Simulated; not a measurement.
## Run report: SrC2, geometry relaxation (part 1 of 3)

System: SrC2 (C2/c, 6 atoms in the cell).
Method: DFT, PBEsol, plane waves, PAW, no spin polarisation.

The structure derives from a Materials Project entry. The geometry comes from this level: PBE. Figures and captions count atoms from 1; the log counts them from 0 in places.

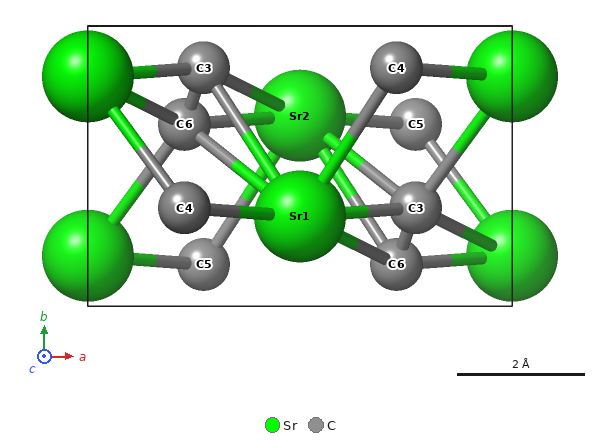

The starting structure (ball-and-stick view of the cell 2 times as large as that of the calculation, set on its symmetry axes, along the c axis; atoms are numbered from 1 in the order of the input). An atom can appear more than once, as a periodic image.

### Input file
```yaml
crystal:
  lattice:
    - [3.5382085795, -2.2172039411, -0.0229569056]
    - [3.5382085795, 2.2172039411, -0.0229569056]
    - [-2.4398332591, 0.0, 7.4886479548]
  atoms:
    - { symbol: Sr, position: [0.1798992666, 0.8201007334, 0.75] }
    - { symbol: Sr, position: [0.8201007334, 0.1798992666, 0.25] }
    - { symbol: C, position: [0.4212671982, 0.12374347, 0.5590717636] }
    - { symbol: C, position: [0.87625653, 0.5787328018, 0.9409282364] }
    - { symbol: C, position: [0.12374347, 0.4212671982, 0.0590717636] }
    - { symbol: C, position: [0.5787328018, 0.87625653, 0.4409282364] }
kpoints:
  mp_grid: { grid: [6, 6, 4] }
hamiltonian:
  xc: pbesol
scf:
  occupations: { method: fermi_dirac, width: 0.02 }
relax:
  f_tol: 0.005
  cell: {}
output:
  write_density: true
  write_potential: true
  elf: true
  volumetric_format: npy
```

Run on 4 threads of Arm Neoverse V1, 24 GiB of memory available, shared host.

Launched with:
```bash
dft run input.yaml --threads 4 --pin off --max-ram 5529MiB --backend cpu --events-out ev --progress --plain --runs-dir out
```

### Log
```
Engine: dft, aarch64-unknown-linux-gnu
Pseudopotentials: kind: paw
Pseudopotential: Sr, paw, valence charge 10, recommended cutoff 420 eV (normal), Sr.paw
Pseudopotential: C, paw, valence charge 4, recommended cutoff 420 eV (normal), C.paw
Functional definition: PBEsol
  exchange = pbesol_x
  correlation = pbesol_c
Crystal: 6 atoms, lattice volume = 117.247 Å³
Basis set: ecut = 420 eV, 2293 PW (Γ), exchange–correlation on 60×60×108 points (8 copies of the dense FFT grid, shifted against one another)
Bands: 24, of which v1, the nominal top of the filled ones, is band 18 counted from 1 (17 counted from 0)
Symmetry: 4 space group operations
Space group: C2/c (ITA 15), of the structure as read, at distance tolerance 4.9e-5 Å
k-points: 47 of 144
Non-local potential: Sr, projectors of the file, l = 0: 3, l = 1: 2, l = 2: 2
Non-local potential: C, projectors of the file, l = 0: 2, l = 1: 2, l = 2: 1
PAW form: soft (Blöchl's): semilocal exchange-correlation on the pseudo side does not see the compensation charge
PAW frozen core: Sr, regenerated for the run's functional, and the local potential with it (the file was generated under x = pbe(κ = 0.804, μ = 0.2195149727645171), c = pbe(β = 0.06672455060314922))
PAW frozen core: C, regenerated for the run's functional, and the local potential with it (the file was generated under x = pbe(κ = 0.804, μ = 0.2195149727645171), c = pbe(β = 0.06672455060314922))
PAW one-centre angular grid: Sr, 110 points (default); XC on 64 Gauss nodes
PAW one-centre angular grid: C, 110 points (default); XC on 64 Gauss nodes
Initial density: superposition of atomic densities (neutral atoms: chi_scale 0, normalization atom), corrected by the library's trained network
Initial wavefunctions: pseudopotential atomic-orbital guess
Functional: x = pbesol(κ = 0.804, μ = 0.12345679012345678), c = pbesol(β = 0.046)
SCF iter   1: F=—  HF=-7970.641197 eV  |F-HF|=—  |Δ(HF+E_count)|=         —  Δρ=5.20e-3  dr2=3.95e-2  ethr=1.77e-3  ⟨swp⟩=9.7  Hψ=7462  notcnv=0
preconditioner: auto → Resta (q_TF=auto, 2.241 Å⁻¹)  ε∞=3.2  [insulator: Δε(μ)=2.103 eV  Ē_g=13.026 eV  σ=0.020 eV  W_gap=1.00  n_scr=26 (ndim 8)  ℏωp=19.4 eV  f_vac=0.000  D(μ)=0.00/eV (n_scr^D=0)  ε∞_Penn≈3.2]
SCF iter   2: F=—  HF=-7970.633621 eV  |F-HF|=—  |Δ(HF+E_count)|=   7.58e-3  Δρ=1.74e-3  dr2=4.23e-3  ethr=1.10e-4  ⟨swp⟩=3.0  Hψ=2191  notcnv=0  defer=78
SCF iter   3: F=—  HF=-7970.633932 eV  |F-HF|=—  |Δ(HF+E_count)|=   3.10e-4  Δρ=4.54e-4  dr2=2.17e-4  ethr=1.18e-5  ⟨swp⟩=2.2  Hψ=1635  notcnv=0  defer=78
SCF iter   4: F=—  HF=-7970.634070 eV  |F-HF|=—  |Δ(HF+E_count)|=   1.38e-4  Δρ=1.29e-4  dr2=2.71e-5  ethr=6.02e-7  ⟨swp⟩=2.1  Hψ=1816  notcnv=0  defer=78
SCF iter   5: F=—  HF=-7970.634059 eV  |F-HF|=—  |Δ(HF+E_count)|=   1.10e-5  Δρ=3.87e-5  dr2=1.53e-6  ethr=7.52e-8  ⟨swp⟩=2.0  Hψ=1426  notcnv=0  defer=78
SCF iter   6: F=-7970.634061 eV  HF=-7970.634061 eV  |F-HF|=3.04e-8  |Δ(HF+E_count)|=   1.94e-6  Δρ=7.46e-6  dr2=5.09e-8  ethr=2.78e-10  ⟨swp⟩=9.3  Hψ=8980  notcnv=0
SCF 1 converged in 6 iterations: F = -7970.634061 eV  dr2 = 5.09e-8
  greatest PAW one-centre occupation: 0.987 electrons in one spin orbital (limit 2), on the Sr atom at site 1 (counted from 0), in its partial waves of l = 0
relax step   1: F+E_penalty+E_count = -7970.63406098 eV  Δ(F+E_penalty+E_count) = +0.000e0 eV  max|allowed force component| = 5.705e-2 eV/Å  Δτ_max = 0.0000 Å  P = -1.989 GPa  Ω = 117.247 Å³  (6 SCF iters, dr2 threshold 1.00e-7 eV, accepted)
Crystal: 6 atoms, lattice volume = 103.961 Å³
Basis set: ecut = 420 eV, 2041 PW (Γ), exchange–correlation on 60×60×108 points (8 copies of the dense FFT grid, shifted against one another)
Initial density: handed on by an earlier stage of this run
Initial wavefunctions: those handed on with the density
iter 1 solved again at ethr=2.47e-4 eV; its pass at ethr=3.10e-3 eV (dr2=8.88e-2 eV) is discarded
SCF iter   1: F=—  HF=-7970.590300 eV  |F-HF|=—  |Δ(HF+E_count)|=         —  Δρ=9.23e-3  dr2=8.89e-2  ethr=2.47e-4  ⟨swp⟩=2.1  Hψ=8546  notcnv=0
preconditioner: auto → Resta (q_TF=auto, 2.286 Å⁻¹)  ε∞=3.5  [insulator: Δε(μ)=1.915 eV  Ē_g=13.125 eV  σ=0.020 eV  W_gap=1.00  n_scr=26 (ndim 8)  ℏωp=20.6 eV  f_vac=0.000  D(μ)=0.00/eV (n_scr^D=0)  ε∞_Penn≈3.5]
SCF iter   2: F=—  HF=-7970.567113 eV  |F-HF|=—  |Δ(HF+E_count)|=   2.32e-2  Δρ=4.22e-3  dr2=1.71e-2  ethr=2.47e-4  ⟨swp⟩=2.0  Hψ=1675  notcnv=0
SCF iter   3: F=—  HF=-7970.563206 eV  |F-HF|=—  |Δ(HF+E_count)|=   3.91e-3  Δρ=1.09e-3  dr2=1.55e-3  ethr=4.75e-5  ⟨swp⟩=2.9  Hψ=2088  notcnv=0
SCF iter   4: F=—  HF=-7970.563273 eV  |F-HF|=—  |Δ(HF+E_count)|=   6.73e-5  Δρ=2.23e-4  dr2=5.33e-5  ethr=4.30e-6  ⟨swp⟩=2.3  Hψ=1919  notcnv=0
SCF iter   5: F=—  HF=-7970.563305 eV  |F-HF|=—  |Δ(HF+E_count)|=   3.17e-5  Δρ=3.73e-5  dr2=1.58e-6  ethr=1.48e-7  ⟨swp⟩=2.5  Hψ=1733  notcnv=0
SCF iter   6: F=-7970.563307 eV  HF=-7970.563307 eV  |F-HF|=4.26e-8  |Δ(HF+E_count)|=   1.76e-6  Δρ=6.14e-6  dr2=3.22e-8  ethr=1.67e-9  ⟨swp⟩=11.7  Hψ=8835  notcnv=0
SCF 2 converged in 6 iterations: F = -7970.563307 eV  dr2 = 3.22e-8
relax step   2: F+E_penalty+E_count = -7970.56330688 eV  Δ(F+E_penalty+E_count) = +7.075e-2 eV  max|allowed force component| = 1.931e-1 eV/Å  Δτ_max = 0.0607 Å  P = +4.506 GPa  Ω = 103.961 Å³  energy of the carried Pulay correction = +1.522e-2 eV  (6 SCF iters, dr2 threshold 6.00e-7 eV, rejected (line search))
Crystal: 6 atoms, lattice volume = 112.839 Å³
Basis set: ecut = 420 eV, 2203 PW (Γ), exchange–correlation on 60×60×108 points (8 copies of the dense FFT grid, shifted against one another)
iter 1 solved again at ethr=1.41e-4 eV; its pass at ethr=3.10e-3 eV (dr2=5.07e-2 eV) is discarded
SCF iter   1: F=—  HF=-7970.685220 eV  |F-HF|=—  |Δ(HF+E_count)|=         —  Δρ=6.52e-3  dr2=5.17e-2  ethr=1.41e-4  ⟨swp⟩=2.4  Hψ=7992  notcnv=0
preconditioner: auto → Resta (q_TF=auto, 2.255 Å⁻¹)  ε∞=3.3  [insulator: Δε(μ)=2.007 eV  Ē_g=13.022 eV  σ=0.020 eV  W_gap=1.00  n_scr=26 (ndim 8)  ℏωp=19.8 eV  f_vac=0.005  D(μ)=0.00/eV (n_scr^D=0)  ε∞_Penn≈3.3]
SCF iter   2: F=—  HF=-7970.672828 eV  |F-HF|=—  |Δ(HF+E_count)|=   1.24e-2  Δρ=2.93e-3  dr2=9.69e-3  ethr=1.41e-4  ⟨swp⟩=2.3  Hψ=1689  notcnv=0
SCF iter   3: F=—  HF=-7970.671359 eV  |F-HF|=—  |Δ(HF+E_count)|=   1.47e-3  Δρ=8.09e-4  dr2=9.70e-4  ethr=2.69e-5  ⟨swp⟩=2.7  Hψ=2048  notcnv=0
SCF iter   4: F=—  HF=-7970.671529 eV  |F-HF|=—  |Δ(HF+E_count)|=   1.70e-4  Δρ=1.65e-4  dr2=3.70e-5  ethr=2.69e-6  ⟨swp⟩=2.7  Hψ=1931  notcnv=0
SCF iter   5: F=—  HF=-7970.671555 eV  |F-HF|=—  |Δ(HF+E_count)|=   2.62e-5  Δρ=3.23e-5  dr2=1.33e-6  ethr=1.03e-7  ⟨swp⟩=2.0  Hψ=1500  notcnv=0
SCF iter   6: F=—  HF=-7970.671558 eV  |F-HF|=—  |Δ(HF+E_count)|=   2.12e-6  Δρ=5.01e-6  dr2=2.47e-8  ethr=3.68e-9  ⟨swp⟩=2.9  Hψ=1993  notcnv=0
SCF iter   7: F=—  HF=-7970.671558 eV  |F-HF|=—  |Δ(HF+E_count)|=   3.96e-8  Δρ=8.54e-7  dr2=5.77e-10  ethr=6.85e-11  ⟨swp⟩=2.7  Hψ=2032  notcnv=0
SCF iter   8: F=-7970.671558 eV  HF=-7970.671558 eV  |F-HF|=3.64e-12  |Δ(HF+E_count)|=  9.57e-10  Δρ=1.16e-7  dr2=1.56e-11  ethr=1.00e-12  ⟨swp⟩=8.1  Hψ=6208  notcnv=0
SCF 3 converged in 8 iterations: F = -7970.671558 eV  dr2 = 1.56e-11
relax step   3: F+E_penalty+E_count = -7970.67155760 eV  Δ(F+E_penalty+E_count) = -3.750e-2 eV  max|allowed force component| = 2.826e-2 eV/Å  Δτ_max = 0.0188 Å  P = -0.302 GPa  Ω = 112.839 Å³  energy of the carried Pulay correction = +4.856e-3 eV  (8 SCF iters, accepted)
Crystal: 6 atoms, lattice volume = 112.174 Å³
Basis set: ecut = 420 eV, 2195 PW (Γ), exchange–correlation on 60×60×108 points (8 copies of the dense FFT grid, shifted against one another)
iter 1 solved again at ethr=2.01e-6 eV; its pass at ethr=3.10e-3 eV (dr2=7.24e-4 eV) is discarded
SCF iter   1: F=—  HF=-7970.673040 eV  |F-HF|=—  |Δ(HF+E_count)|=         —  Δρ=9.54e-4  dr2=5.93e-4  ethr=2.01e-6  ⟨swp⟩=3.3  Hψ=8133  notcnv=0
preconditioner: auto → Resta (q_TF=auto, 2.257 Å⁻¹)  ε∞=3.3  [insulator: Δε(μ)=2.061 eV  Ē_g=13.068 eV  σ=0.020 eV  W_gap=1.00  n_scr=26 (ndim 8)  ℏωp=19.8 eV  f_vac=0.000  D(μ)=0.00/eV (n_scr^D=0)  ε∞_Penn≈3.3]
SCF iter   2: F=—  HF=-7970.672923 eV  |F-HF|=—  |Δ(HF+E_count)|=   1.17e-4  Δρ=4.46e-4  dr2=1.05e-4  ethr=1.65e-6  ⟨swp⟩=2.0  Hψ=1407  notcnv=0
SCF iter   3: F=—  HF=-7970.672902 eV  |F-HF|=—  |Δ(HF+E_count)|=   2.15e-5  Δρ=9.22e-5  dr2=7.34e-6  ethr=2.91e-7  ⟨swp⟩=2.4  Hψ=1514  notcnv=0
SCF iter   4: F=—  HF=-7970.672902 eV  |F-HF|=—  |Δ(HF+E_count)|=   3.36e-7  Δρ=1.72e-5  dr2=3.89e-7  ethr=2.04e-8  ⟨swp⟩=2.4  Hψ=1564  notcnv=0
SCF iter   5: F=-7970.672902 eV  HF=-7970.672902 eV  |F-HF|=8.68e-9  |Δ(HF+E_count)|=   2.35e-7  Δρ=4.37e-6  dr2=2.16e-8  ethr=8.36e-10  ⟨swp⟩=10.9  Hψ=8111  notcnv=0
SCF 4 converged in 5 iterations: F = -7970.672902 eV  dr2 = 2.16e-8
relax step   4: F+E_penalty+E_count = -7970.67290236 eV  Δ(F+E_penalty+E_count) = -1.345e-3 eV  max|allowed force component| = 1.485e-2 eV/Å  Δτ_max = 0.0050 Å  P = +0.004 GPa  Ω = 112.174 Å³  energy of the carried Pulay correction = +5.604e-3 eV  (5 SCF iters, dr2 threshold 3.01e-7 eV, accepted)
Crystal: 6 atoms, lattice volume = 112.125 Å³
iter 1 solved again at ethr=7.75e-7 eV; its pass at ethr=3.10e-3 eV (dr2=2.79e-4 eV) is discarded
SCF iter   1: F=—  HF=-7970.673076 eV  |F-HF|=—  |Δ(HF+E_count)|=         —  Δρ=6.46e-4  dr2=2.34e-4  ethr=7.75e-7  ⟨swp⟩=3.3  Hψ=7759  notcnv=0
preconditioner: auto → Resta (q_TF=auto, 2.258 Å⁻¹)  ε∞=3.3  [insulator: Δε(μ)=2.050 eV  Ē_g=13.067 eV  σ=0.020 eV  W_gap=1.00  n_scr=26 (ndim 8)  ℏωp=19.8 eV  f_vac=0.000  D(μ)=0.00/eV (n_scr^D=0)  ε∞_Penn≈3.3]
SCF iter   2: F=—  HF=-7970.673036 eV  |F-HF|=—  |Δ(HF+E_count)|=   3.96e-5  Δρ=3.04e-4  dr2=5.02e-5  ethr=6.50e-7  ⟨swp⟩=1.0  Hψ=1137  notcnv=0
SCF iter   3: F=—  HF=-7970.673022 eV  |F-HF|=—  |Δ(HF+E_count)|=   1.44e-5  Δρ=3.89e-5  dr2=1.91e-6  ethr=1.40e-7  ⟨swp⟩=2.0  Hψ=1473  notcnv=0
SCF iter   4: F=—  HF=-7970.673017 eV  |F-HF|=—  |Δ(HF+E_count)|=   4.45e-6  Δρ=1.14e-5  dr2=1.72e-7  ethr=5.32e-9  ⟨swp⟩=2.0  Hψ=1516  notcnv=0
SCF iter   5: F=—  HF=-7970.673017 eV  |F-HF|=—  |Δ(HF+E_count)|=   5.11e-8  Δρ=4.36e-6  dr2=1.42e-8  ethr=4.79e-10  ⟨swp⟩=2.0  Hψ=1602  notcnv=0
SCF iter   6: F=-7970.673017 eV  HF=-7970.673017 eV  |F-HF|=1.60e-10  |Δ(HF+E_count)|=   6.95e-9  Δρ=5.40e-7  dr2=1.81e-10  ethr=3.83e-11  ⟨swp⟩=9.0  Hψ=6934  notcnv=0
SCF 5 converged in 6 iterations: F = -7970.673017 eV  dr2 = 1.81e-10
relax step   5: F+E_penalty+E_count = -7970.67301730 eV  Δ(F+E_penalty+E_count) = -1.149e-4 eV  max|allowed force component| = 4.003e-3 eV/Å  Δτ_max = 0.0037 Å  P = +0.035 GPa  Ω = 112.125 Å³  energy of the carried Pulay correction = +5.660e-3 eV  (6 SCF iters, dr2 threshold 1.38e-8 eV, accepted)
Crystal: 6 atoms, lattice volume = 112.157 Å³
iter 1 solved again at ethr=2.02e-7 eV; its pass at ethr=3.10e-3 eV (dr2=7.29e-5 eV) is discarded
SCF iter   1: F=—  HF=-7970.673058 eV  |F-HF|=—  |Δ(HF+E_count)|=         —  Δρ=3.36e-4  dr2=5.68e-5  ethr=2.02e-7  ⟨swp⟩=3.3  Hψ=7706  notcnv=0
preconditioner: auto → Resta (q_TF=auto, 2.258 Å⁻¹)  ε∞=3.3  [insulator: Δε(μ)=2.047 eV  Ē_g=13.068 eV  σ=0.020 eV  W_gap=1.00  n_scr=26 (ndim 8)  ℏωp=19.8 eV  f_vac=0.000  D(μ)=0.00/eV (n_scr^D=0)  ε∞_Penn≈3.3]
SCF iter   2: F=—  HF=-7970.673043 eV  |F-HF|=—  |Δ(HF+E_count)|=   1.50e-5  Δρ=1.62e-4  dr2=1.29e-5  ethr=1.58e-7  ⟨swp⟩=1.0  Hψ=1128  notcnv=0
SCF iter   3: F=—  HF=-7970.673038 eV  |F-HF|=—  |Δ(HF+E_count)|=   4.40e-6  Δρ=1.35e-5  dr2=2.02e-7  ethr=3.58e-8  ⟨swp⟩=1.0  Hψ=1138  notcnv=0
SCF iter   4: F=—  HF=-7970.673038 eV  |F-HF|=—  |Δ(HF+E_count)|=   2.48e-8  Δρ=3.87e-6  dr2=2.24e-8  ethr=4.82e-11  ⟨swp⟩=11.1  Hψ=7822  notcnv=0
SCF iter   5: F=-7970.673038 eV  HF=-7970.673038 eV  |F-HF|=5.24e-10  |Δ(HF+E_count)|=   6.77e-9  Δρ=1.50e-6  dr2=2.19e-9  ethr=4.82e-11  ⟨swp⟩=9.0  Hψ=6972  notcnv=0
SCF 6 converged in 5 iterations: F = -7970.673038 eV  dr2 = 2.19e-9
relax step   6: F+E_penalty+E_count = -7970.67303843 eV  Δ(F+E_penalty+E_count) = -2.114e-5 eV  max|allowed force component| = 5.665e-3 eV/Å  Δτ_max = 0.0018 Å  P = +0.016 GPa  Ω = 112.157 Å³  energy of the carried Pulay correction = +5.624e-3 eV  (5 SCF iters, dr2 threshold 1.73e-8 eV, accepted)
Crystal: 6 atoms, lattice volume = 112.148 Å³
Basis set: ecut = 420 eV, 2191 PW (Γ), exchange–correlation on 60×60×108 points (8 copies of the dense FFT grid, shifted against one another)
iter 1 solved again at ethr=1.45e-6 eV; its pass at ethr=3.10e-3 eV (dr2=5.24e-4 eV) is discarded
```

Cost: the PBEsol relaxation behind this (6 atoms in its input) needed 21 s on 4 threads of Arm Neoverse V1. The machine was shared, and the program was a development build.
